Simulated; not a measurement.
# Where the muon stops in ZnF2

Wanted: stable muon positions in ZnF2, their energies and their couplings to electrons and nuclei. The muon is a hydrogen atom in the runs.

Main program and level: unnamed code; DFT, PBE, plane-wave PAW, PAW set soft_2, spin-polarised where the cell is neutral, scalar-relativistic.

## (1) The starting structure

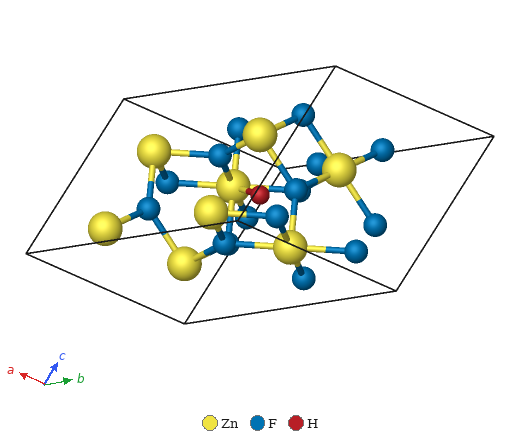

The cell as given, from a free direction (zinc yellow, fluorine blue, hydrogen red). Bonds to atoms that aren't drawn are left out.

The cell holds 25 atoms: 8 Zn, 16 F and 1 H. Its edges and angles: a = 6.268 Å, b = 7.355 Å, c = 7.355 Å, α = 79.5°, β = 115.2°, γ = 115.2°. It derives from ZnF2. Nearest the centre at fractional (0.064, 0.236, 0.366): H25 at 0.00 Å, F16 at 1.75 Å, Zn4 at 1.81 Å, F10 at 1.81 Å, F15 at 1.89 Å, F20 at 1.93 Å, Zn7 at 2.47 Å, Zn8 at 2.57 Å. The cell carries charge +1.

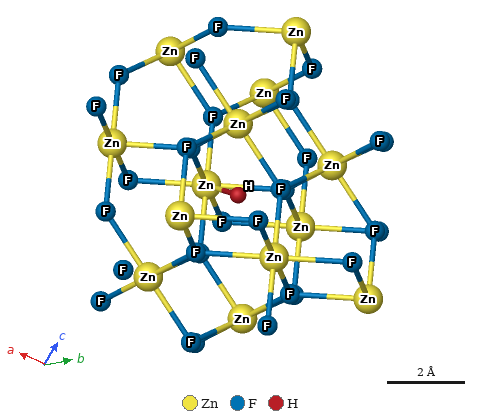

The atoms within 5 Å of the centre. Bonds to atoms that aren't drawn are left out.

## (2) Start at (0.064, 0.236, 0.366), cell charge +1

The muon is put into a void, 1.75 Å from the nearest atom. The cell has one electron fewer, as for a bare positive muon.

input.yaml reads:

```yaml
crystal:
  lattice:
    - [0.0, 0.0, -6.2676]
    - [4.7048, 4.7048, 3.1338]
    - [4.7048, -4.7048, 3.1338]
  atoms:
    - { symbol: Zn, position: [0.5, 0.5, 0.0] }
    - { symbol: Zn, position: [0.0, 0.5, 0.0] }
    - { symbol: Zn, position: [0.5, 0.0, 0.5] }
    - { symbol: Zn, position: [0.0, 0.0, 0.5] }
    - { symbol: Zn, position: [0.5, 0.0, 0.0] }
    - { symbol: Zn, position: [0.0, 0.0, 0.0] }
    - { symbol: Zn, position: [0.5, 0.5, 0.5] }
    - { symbol: Zn, position: [0.0, 0.5, 0.5] }
    - { symbol: F, position: [0.6512, 0.5, 0.3024] }
    - { symbol: F, position: [0.1512, 0.5, 0.3024] }
    - { symbol: F, position: [0.6512, 0.0, 0.8024] }
    - { symbol: F, position: [0.1512, 0.0, 0.8024] }
    - { symbol: F, position: [0.8488, 0.6976, 0.0] }
    - { symbol: F, position: [0.3488, 0.6976, 0.0] }
    - { symbol: F, position: [0.8488, 0.1976, 0.5] }
    - { symbol: F, position: [0.3488, 0.1976, 0.5] }
    - { symbol: F, position: [0.3488, 0.5, 0.6976] }
    - { symbol: F, position: [0.8488, 0.5, 0.6976] }
    - { symbol: F, position: [0.3488, 0.0, 0.1976] }
    - { symbol: F, position: [0.8488, 0.0, 0.1976] }
    - { symbol: F, position: [0.6512, 0.3024, 0.0] }
    - { symbol: F, position: [0.1512, 0.3024, 0.0] }
    - { symbol: F, position: [0.6512, 0.8024, 0.5] }
    - { symbol: F, position: [0.1512, 0.8024, 0.5] }
    - { symbol: H, position: [0.06406, 0.23577, 0.36577] }
total_charge: 1
kpoints:
  mp_grid: { grid: [2, 2, 2] }
scf:
  lower_state_search: "off"
  occupations: { method: fermi_dirac, width: 0.02 }
hamiltonian:
  xc: pbe
output:
  efg: { contact_densities: true, quadrupole_moments_barn: { Zn: 0.122 } }
  forces: true
# [... lines on directions and stored grids left out ...]
relax:
  f_tol: 0.03
  max_steps: 35
```

Started as:

```console
$ dft run input.yaml --threads 2 --pin off --max-ram 5120MiB --backend cpu --events-out ev --progress --plain --runs-dir out
```

Numbers of over 12 decimals in the logs are rounded to 6 here.

The program printed:

```text
Engine: dft, aarch64-unknown-linux-gnu
Pseudopotentials: kind: paw
Pseudopotential: Zn, paw, valence charge 12, recommended cutoff 420 eV (normal), Zn.paw
Pseudopotential: F, paw, valence charge 7, recommended cutoff 420 eV (normal), F.paw
Pseudopotential: H, paw, valence charge 1, recommended cutoff 420 eV (normal), H.paw
Functional definition: PBE
  parameter kappa = 0.804
  parameter beta = 0.066725
  exchange = pbe_x(kappa = kappa, mu = beta*pi^2/3)
  correlation = pbe_c(beta = beta)
Crystal: 25 atoms, lattice volume = 277.468 Å³
Basis set: ecut = 420 eV, 5411 PW (Γ), exchange–correlation on 90×100×100 points (8 copies of the dense FFT grid, shifted against one another)
Bands: 129, of which v1, the nominal top of the filled ones, is band 104 counted from 1 (103 counted from 0)
Symmetry: 1 space group operations
Space group: P1 (ITA 1), of the structure as read, at distance tolerance 6.5e-5 Å
k-points: 8
Non-local potential: Zn, projectors of the file, l = 0: 2, l = 1: 2, l = 2: 3, l = 3: 1
Non-local potential: F, projectors of the file, l = 0: 2, l = 1: 2, l = 2: 1
Non-local potential: H, projectors of the file, l = 0: 2, l = 1: 1
PAW form: soft (Blöchl's): semilocal exchange-correlation on the pseudo side does not see the compensation charge
PAW one-centre angular grid: Zn, 590 points (default); XC on 64 Gauss nodes
PAW one-centre angular grid: F, 110 points (default); XC on 64 Gauss nodes
PAW one-centre angular grid: H, 110 points (default); XC on 64 Gauss nodes
Initial density: superposition of atomic densities (neutral atoms scaled as one to the charged cell's electrons: chi_scale 0, normalization atom), corrected by the library's trained network
Initial wavefunctions: pseudopotential atomic-orbital guess
Functional: x = pbe(κ = 0.804, μ = 0.219515), c = pbe(β = 0.066725)
SCF iter   1: F=—  HF=-39516.059382 eV  |F-HF|=—  |Δ(HF+E_count)|=         —  Δρ=2.85e-2  dr2=2.41e0  ethr=1.77e-3  ⟨swp⟩=6.0  Hψ=4057  notcnv=0  defer=2
preconditioner: auto → Resta (q_TF=auto, 2.600 Å⁻¹)  ε∞=4.9  [insulator: Δε(μ)=3.029 eV  Ē_g=16.347 eV  σ=0.020 eV  W_gap=1.00  n_scr=70 (ndim 8)  ℏωp=32.2 eV  f_vac=0.109  D(μ)=0.00/eV (n_scr^D=0)  ε∞_Penn≈4.9]
SCF iter   2: F=—  HF=-39515.376081 eV  |F-HF|=—  |Δ(HF+E_count)|=   6.83e-1  Δρ=9.87e-3  dr2=5.07e-1  ethr=1.16e-3  ⟨swp⟩=2.6  Hψ=1829  notcnv=0  defer=133
SCF iter   3: F=—  HF=-39515.203320 eV  |F-HF|=—  |Δ(HF+E_count)|=   1.73e-1  Δρ=4.50e-3  dr2=9.92e-2  ethr=2.44e-4  ⟨swp⟩=2.8  Hψ=1856  notcnv=0  defer=133
SCF iter   4: F=—  HF=-39515.172148 eV  |F-HF|=—  |Δ(HF+E_count)|=   3.12e-2  Δρ=2.77e-3  dr2=1.64e-2  ethr=4.77e-5  ⟨swp⟩=3.0  Hψ=1814  notcnv=0  defer=134
[...]
Fermi energy:    5.539929 eV
[...]
--- Forces (eV/Å), atoms counted from 1 ---
  atom   1  Zn     0.01218027    -0.00619573    -0.00014193
  atom   2  Zn     0.00658963    -0.00331739    -0.00002680
  atom   3  Zn    -0.01462001     0.00442426    -0.00236657
  atom   4  Zn    -0.00372752     0.00284943    -0.00256343
  atom   5  Zn    -0.00276136     0.00433050    -0.00171757
  atom   6  Zn    -0.00083864     0.00110588     0.00190669
  atom   7  Zn    -0.00348345    -0.00123208     0.00310554
  atom   8  Zn    -0.00047805     0.00042362    -0.00377971
[...]
atom  22  F      0.00155793    -0.00153730     0.00459334
  atom  23  F     -0.00629174     0.00407263     0.00365229
  atom  24  F     -0.00298580     0.00274351    -0.00298913
  atom  25  H     -0.00604045    -0.00017963     0.00344078
  max |Σ_I F_I| component: 6.45e-5 eV/Å
--- PAW observables at the nuclei: V_zz in 10²¹ V/m², potentials from the cell's mean, atoms counted from 1 ---
[...]
atom  24  F  V_zz =    -9.066842   η = 0.3588   by run symmetry: allowed
            electrostatic potential = -737.711654 V   contact ρ = 3127.533733 e/Å³
  atom  25  H  V_zz =    +0.800256   η = 0.1846   by run symmetry: allowed
            electrostatic potential = -36.432975 V   contact ρ = 2.052203 e/Å³
--- Band table (eV; the first three rows and the last of 8) ---
  k-point 0: bands = [... 100 lower, 3.5741, 3.7847, 3.8101, 3.8202, 7.2461, 10.6213, 10.8392, 12.2256, ... 21 higher]
  k-point 1: bands = [... 100 lower, 3.5304, 3.5313, 3.7573, 3.7797, 8.7109, 8.7136, 11.4034, 11.5128, ... 21 higher]
  k-point 2: bands = [... 100 lower, 3.4921, 3.4988, 3.6118, 3.6561, 8.7958, 8.8049, 11.2706, 11.5031, ... 21 higher]
  k-point 7: bands = [... 100 lower, 3.3801, 3.4278, 3.4749, 3.7282, 9.5140, 9.5832, 10.9756, 10.9770, ... 21 higher]
--- Relaxed structure (9 steps of the walk, 9 accepted, 0 SCFs on fresh bases) ---
  F+E_penalty+E_count = -39518.21209626 eV   max|allowed force component| = 1.462e-2 eV/Å
  atoms:
    - { symbol: Zn, position: [0.505337, 0.503008, 0.00660116] }
    - { symbol: Zn, position: [0.010414, 0.528194, -0.00842446] }
    - { symbol: Zn, position: [0.499701, -0.00400246, 0.502801] }
    - { symbol: Zn, position: [-0.00563798, -0.029637, 0.517557] }
    - { symbol: Zn, position: [0.500522, 0.010287, -0.00242073] }
    - { symbol: Zn, position: [0.00838815, 0.010317, -0.00285099] }
    - { symbol: Zn, position: [0.505000, 0.488613, 0.512241] }
    - { symbol: Zn, position: [-0.00329311, 0.488458, 0.512067] }
    - { symbol: F, position: [0.639839, 0.466067, 0.312624] }
    - { symbol: F, position: [0.106533, 0.419110, 0.292739] }
    - { symbol: F, position: [0.646681, -0.023063, 0.815553] }
    - { symbol: F, position: [0.136350, -0.039729, 0.810900] }
    - { symbol: F, position: [0.869519, 0.706357, 0.041094] }
    - { symbol: F, position: [0.378987, 0.706267, 0.041347] }
    - { symbol: F, position: [0.864770, 0.185044, 0.534884] }
    - { symbol: F, position: [0.355743, 0.185117, 0.534498] }
[...]
- { symbol: F, position: [0.648927, 0.313830, -0.025639] }
    - { symbol: F, position: [0.140393, 0.313780, -0.025739] }
    - { symbol: F, position: [0.625905, 0.792480, 0.468151] }
    - { symbol: F, position: [0.135358, 0.792398, 0.467821] }
    - { symbol: H, position: [0.00305887, 0.249565, 0.254810] }
[key lines of the parts left out:]
SCF converged after 4 iterations
Free energy (F): -39518.212096 eV
```

Wall time 90 s (2 threads of Arm Neoverse V1, shared host); peak memory 0.82 GiB; 2.9 min of CPU time.

The steps of the relaxation:

| step | energy less that of the first step (eV) | largest force component (eV/Å) |
| --- | --- | --- |
| 1 | 0.0000 | 2.1949 |
| 2 | -0.8465 | 1.8425 |
| 3 | -1.7660 | 1.9366 |
| 4 | -2.2853 | 2.0384 |
| 5 | -2.4855 | 1.1321 |
| 6 | -2.7996 | 0.4503 |
| 7 | -3.0153 | 0.1386 |
| 8 | -3.0421 | 0.0149 |
| 9 | -3.0421 | 0.0146 |

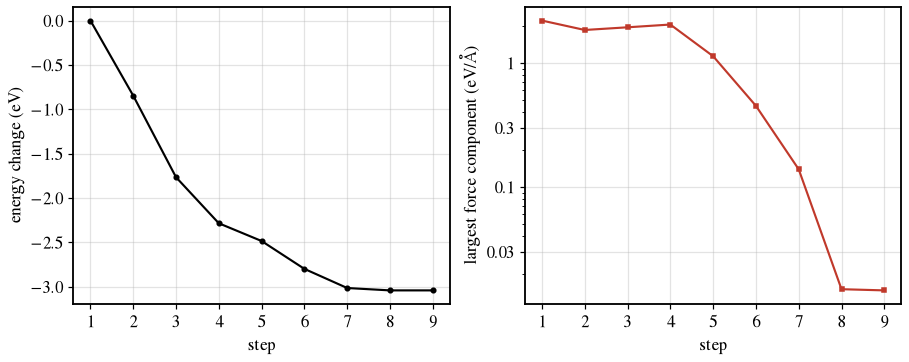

Energy and largest force along the relaxation.

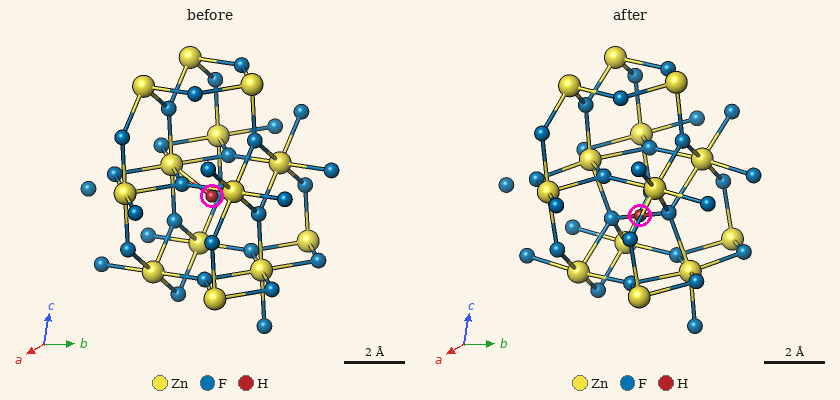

Before and after: the atoms that start within 5 Å of the centre. H25, which moves most, is ringed if it is among them. Bonds to atoms that aren't drawn are left out.

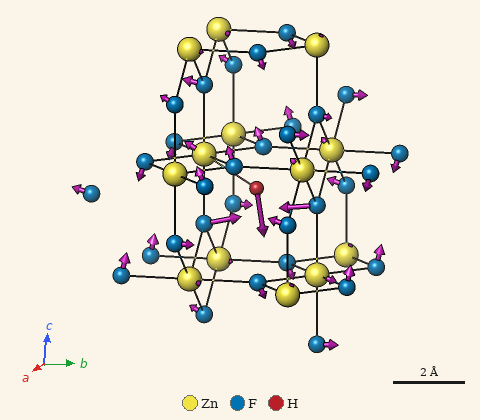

Displacements in the relaxation near the centre, exaggerated; the longest in the cell stands for 0.75 Å. Bonds to atoms that aren't drawn are left out.

The atoms that moved most (Å):

| atom | dx | dy | dz | length |
| --- | --- | --- | --- | --- |
| H25 | -0.457 | 0.587 | 0.078 | 0.748 |
| F10 | -0.426 | -0.335 | -0.004 | 0.542 |
| F20 | 0.461 | 0.285 | -0.005 | 0.542 |
| F14 | 0.235 | -0.154 | -0.032 | 0.283 |
| F13 | 0.235 | -0.152 | 0.026 | 0.281 |
| F12 | -0.147 | -0.227 | -0.005 | 0.270 |
| F18 | 0.187 | 0.180 | -0.004 | 0.260 |
| F15 | 0.105 | -0.223 | -0.030 | 0.249 |

The relaxed structure:

```
Zn F H
1.0
     0.00000    0.00000   -6.26760
     4.70480    4.70480    3.13380
     4.70480   -4.70480    3.13380
Zn F H
8 16 1
Direct
  0.50534 0.50301 0.00660
  0.01041 0.52819 0.99158
  0.49970 0.99600 0.50280
  0.99436 0.97036 0.51756
  0.50052 0.01029 0.99758
  0.00839 0.01032 0.99715
  0.50500 0.48861 0.51224
  0.99671 0.48846 0.51207
  0.63984 0.46607 0.31262
  0.10653 0.41911 0.29274
  0.64668 0.97694 0.81555
  0.13635 0.96027 0.81090
  0.86952 0.70636 0.04109
  0.37899 0.70627 0.04135
  0.86477 0.18504 0.53488
  0.35574 0.18512 0.53450
  0.35831 0.52223 0.69357
  0.86927 0.53900 0.69835
  0.36543 0.03284 0.19690
  0.89855 0.07924 0.21634
  0.64893 0.31383 0.97436
  0.14039 0.31378 0.97426
  0.62590 0.79248 0.46815
  0.13536 0.79240 0.46782
  0.00306 0.24956 0.25481
```

Nearest to the muon at the end: F 1.16 Å, F 1.16 Å, F 2.45 Å, F 2.46 Å, F 2.46 Å, F 2.46 Å. The second moment of the nuclear dipoles gives a zero-field width Δ of 1.476 μs⁻¹; so close to fluorine the signal oscillates rather than decays.

With ¹⁹F at 1.16 Å and ¹⁹F at 1.16 Å as the nearest spin-1/2 nuclei, the zero-field signal is simulated from their dipoles alone.

Zero field, powder, muon with the nuclei of the cluster table alone, static positions. Muon polarisation, P(t) against time:

| time (μs) | muon polarisation, P(t) |
| --- | --- |
| 0 | 1.000 |
| 1 | 0.153 |
| 2 | 0.714 |
| 3 | 0.342 |
| 4 | 0.367 |
| 5 | 0.677 |
| 6 | 0.373 |
| 7 | 0.710 |
| 8 | 0.387 |
| 9 | 0.510 |
| 10 | 0.324 |
| 11 | 0.648 |
| 12 | 0.305 |
| 13 | 0.850 |
| 14 | 0.266 |
| 15 | 0.591 |

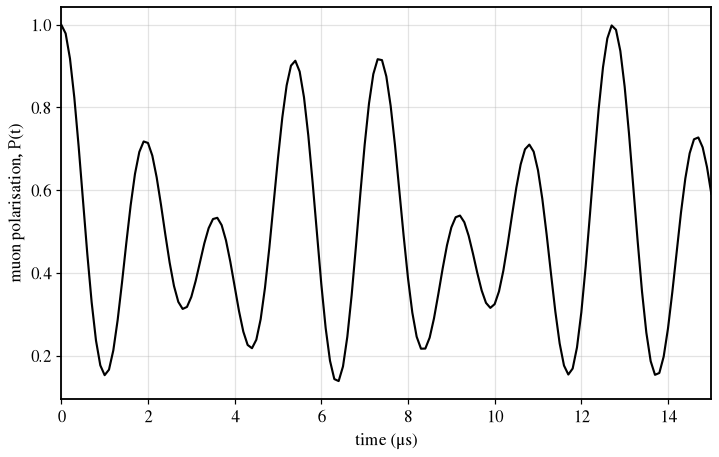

Muon polarisation, P(t), plotted against time.

The relaxation ends 122 meV an atom lower, with a largest force component of 0.015 eV/Å.

## (3) Start at (0.064, 0.236, 0.366), neutral cell

The muon is put into a void, 1.75 Å from the nearest atom. The cell keeps the electron, as for muonium.

Changes to input.yaml since step 2:

```diff
@@ -30,4 +30,5 @@
     - { symbol: F, position: [0.1512, 0.8024, 0.5] }
-    - { symbol: H, position: [0.06406, 0.23577, 0.36577] }
-total_charge: 1
+    - { symbol: H, position: [0.06406, 0.23577, 0.36577], spin: 0.8 }
+magnetization:
+  spin_polarized: true
 kpoints:
```

The program printed:

```text
[...]
Crystal: 25 atoms, lattice volume = 277.468 Å³
Basis set: ecut = 420 eV, 5411 PW (Γ), exchange–correlation on 90×100×100 points (8 copies of the dense FFT grid, shifted against one another)
Bands: 130, of which v1, the nominal top of the filled ones, is band 105 counted from 1 (104 counted from 0)
Symmetry: 1 space group operations
[...]
k-points: 8
[...]
Starting moments: Σ|m| = 0.8 μB on 1 of 25 sites
[...]
SCF iter   1: F=—  HF=-39534.786396 eV  |F-HF|=—  |Δ(HF+E_count)|=         —  Δρ=9.40e-2 (↑9.26e-2 ↓9.40e-2)  dr2=6.10e1  dr2_m=5.00e-2  M=0.750 μB ∫|m|=0.815 μB  β_m=0.30  ethr=3.10e-3  ⟨swp⟩=6.0  Hψ=8031  notcnv=0  defer=12
[...]
spin=Collinear: Resta preconditioning applied to the charge; magnetization (m = ρ↑ − ρ↓) channel mixes plain (no charge-response kernel on spin).
[...]
- { symbol: Zn, position: [0.00526206, 0.00671068, 0.502731] }
    - { symbol: Zn, position: [0.498204, -0.00603085, 0.0035492] }
    - { symbol: Zn, position: [0.000388166, -0.00602928, 0.00354137] }
    - { symbol: Zn, position: [0.506649, 0.505082, 0.504791] }
    - { symbol: Zn, position: [0.00428442, 0.505068, 0.504802] }
    - { symbol: F, position: [0.659538, 0.512277, 0.305716] }
    - { symbol: F, position: [0.180116, 0.550950, 0.308223] }
    - { symbol: F, position: [0.663160, 0.014763, 0.810511] }
    - { symbol: F, position: [0.161584, 0.014484, 0.807590] }
    - { symbol: F, position: [0.839605, 0.691858, -0.017979] }
    - { symbol: F, position: [0.335360, 0.691860, -0.017966] }
    - { symbol: F, position: [0.843866, 0.199987, 0.496105] }
    - { symbol: F, position: [0.353237, 0.199985, 0.496029] }
[...]
- { symbol: F, position: [0.655240, 0.299028, 0.015484] }
    - { symbol: F, position: [0.160350, 0.299031, 0.015462] }
    - { symbol: F, position: [0.669974, 0.807117, 0.525963] }
    - { symbol: F, position: [0.164192, 0.807105, 0.525984] }
    - { symbol: H, position: [0.00418282, 0.247740, 0.259815] }
[key lines of the parts left out:]
SCF converged after 8 iterations
Magnetization: 1.0000 μB (105.0000 up, 104.0000 down)
Free energy (F): -39509.474699 eV
Fermi energy:    6.264139 eV
```

It took 3 min on 2 threads; peak memory 1 GiB; 5.9 min of CPU time.

Step by step:

| step | energy less that of the first step (eV) | largest force component (eV/Å) |
| --- | --- | --- |
| 1 | 0.0000 | 1.2826 |
| 2 | -0.2711 | 0.6434 |
| 3 | -0.4173 | 0.1774 |
| 4 | -0.4413 | 0.1147 |
| 5 | -0.4503 | 0.0803 |
| 6 | -0.4588 | 0.0392 |
| 7 | -0.4601 | 0.0161 |
| 8 | -0.4602 | 0.0111 |

The atoms that moved most (Å):

| atom | dx | dy | dz | length |
| --- | --- | --- | --- | --- |
| H25 | -0.442 | 0.555 | 0.081 | 0.714 |
| F20 | -0.238 | -0.259 | -0.003 | 0.351 |
| F10 | 0.267 | 0.212 | -0.003 | 0.341 |
| F23 | 0.144 | -0.100 | -0.022 | 0.177 |
| F24 | 0.144 | -0.100 | 0.015 | 0.176 |
| F13 | -0.112 | 0.058 | -0.017 | 0.127 |
| F14 | -0.112 | 0.058 | 0.010 | 0.126 |
| F11 | 0.108 | 0.031 | -0.003 | 0.112 |

The relaxed structure:

```cif
data_structure
_symmetry_space_group_name_H-M 'P 1'
_symmetry_Int_Tables_number 1
_cell_length_a 6.2676
_cell_length_b 7.3547
_cell_length_c 7.3547
_cell_angle_alpha 79.539
_cell_angle_beta 115.220
_cell_angle_gamma 115.220
_cell_volume 277.47
loop_
_atom_site_label
_atom_site_type_symbol
_atom_site_fract_x
_atom_site_fract_y
_atom_site_fract_z
_atom_site_occupancy
Zn1 Zn 0.50143 0.49961 0.00217 1
Zn2 Zn 0.00017 0.49436 0.00490 1
Zn3 Zn 0.50273 0.99780 0.50658 1
Zn4 Zn 0.00526 0.00671 0.50273 1
Zn5 Zn 0.49820 0.99397 0.00355 1
Zn6 Zn 0.00039 0.99397 0.00354 1
Zn7 Zn 0.50665 0.50508 0.50479 1
Zn8 Zn 0.00428 0.50507 0.50480 1
F9 F 0.65954 0.51228 0.30572 1
F10 F 0.18012 0.55095 0.30822 1
F11 F 0.66316 0.01476 0.81051 1
F12 F 0.16158 0.01448 0.80759 1
F13 F 0.83960 0.69186 0.98202 1
F14 F 0.33536 0.69186 0.98203 1
F15 F 0.84387 0.19999 0.49611 1
F16 F 0.35324 0.19999 0.49603 1
F17 F 0.34162 0.48387 0.69830 1
F18 F 0.84376 0.48554 0.70094 1
F19 F 0.34505 0.98637 0.20265 1
F20 F 0.82410 0.94723 0.19988 1
F21 F 0.65524 0.29903 0.01548 1
F22 F 0.16035 0.29903 0.01546 1
F23 F 0.66997 0.80712 0.52596 1
F24 F 0.16419 0.80710 0.52598 1
H25 H 0.00418 0.24774 0.25981 1
```

Nearest to the muon at the end: F 2.04 Å, F 2.04 Å, F 2.26 Å, F 2.26 Å, Zn 2.28 Å, F 2.29 Å. The cell keeps 1.00 μB; muon coupling A_iso 4307 MHz.

[end of part 1 of 2]

[Logs are printed without paths, hosts, clocks, repeated set-up lines and the standing remarks that a program may print on its own settings, such as how far it seeks lower states.]

[Hosts, paths, dates, database ids (printed as entryN), source tags and the programs' standing remarks are cut or masked in the printed files.]
